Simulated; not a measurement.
BeVBr2O (model structure): absorbance of the free sheet against photon energy.

Method: DFT, PBE+U, plane-wave PAW, default files, scalar-relativistic, independent-particle optical response without local fields. Run with response mesh 8×12×1, line width 0.05 eV, cutoff 420 eV, Gaussian occupations, smearing width 0.02 eV, geometry relaxed, collinear spin, starting moments 0 0 2 0 0 μB. The run is spin-polarised, with a total moment of 3.00 μB a cell (absolute 3.11). Values taken over the cell's volume include its vacuum. The program's warnings: optics gap not shown off mesh and structure snapped to symmetry. Excitons and phonon-assisted transitions are missing, and so are local fields.

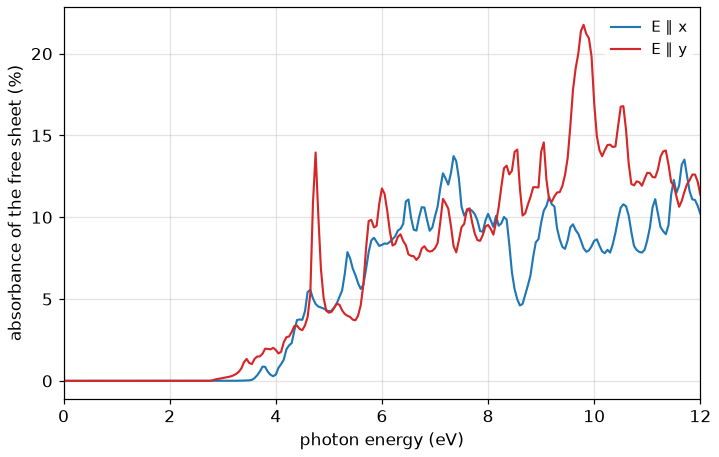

Absorbance of the free sheet against photon energy.

What does this show?

Light drives vertical transitions, so the absorption sets in only above the least direct gap, 2.70 eV, apart from the broadening. The most distinct maxima of the absorbance of the free sheet (E ∥ x) lie at 6.50, 7.35, 9.15, 11.15 and 11.70 eV, the highest at 7.35 eV. It passes 3 % of its top at 3.7 eV.

The absorbance of the free sheet has structure finer than the step of the table below, so its rows give means over 0.5 eV, whole bins alone (the curve runs from 0 to 12 eV). Peaks (eV: height): E ∥ x 5.35: 7.87, 6.50: 11.1, 7.35: 13.7, 9.15: 11.2, 10.55: 10.8, 11.15: 11.1, 11.70: 13.5; E ∥ y 4.75: 14.0, 6.00: 11.8, 7.15: 11.1, 8.55: 14.1, 9.05: 14.6, 9.80: 21.8, 10.55: 16.8.

The absorbance of the free sheet by photon energy; means over each step:

| photon energy (eV) | E ∥ x (%) | E ∥ y (%) |
| --- | --- | --- |
| 2.5 | 0 | 5.9e-5 |
| 3.0 | 0.00124 | 0.178 |
| 3.5 | 0.168 | 1.13 |
| 4.0 | 0.900 | 2.04 |
| 4.5 | 4.03 | 4.78 |
| 5.0 | 4.58 | 5.78 |
| 5.5 | 6.62 | 4.90 |
| 6.0 | 8.47 | 9.96 |
| 6.5 | 9.82 | 8.08 |
| 7.0 | 10.8 | 8.96 |
| 7.5 | 11.5 | 9.36 |
| 8.0 | 9.67 | 9.40 |
| 8.5 | 6.77 | 12.3 |
| 9.0 | 9.22 | 12.1 |
| 9.5 | 8.96 | 15.0 |
| 10.0 | 8.17 | 17.5 |
| 10.5 | 9.45 | 14.6 |
| 11.0 | 9.05 | 12.5 |
| 11.5 | 11.2 | 12.3 |

The run (SCF and optical response, PBE+U, spin-polarised, BeVBr2O, 5 atoms, k-mesh 6×8×1, cutoff 420 eV, dense mesh 8×12×1) took 62 s on 4 threads of Arm Neoverse V2, shared host.

[Hosts, paths, dates, database ids (printed as entryN), source tags and the programs' standing remarks are cut or masked in the printed files.]
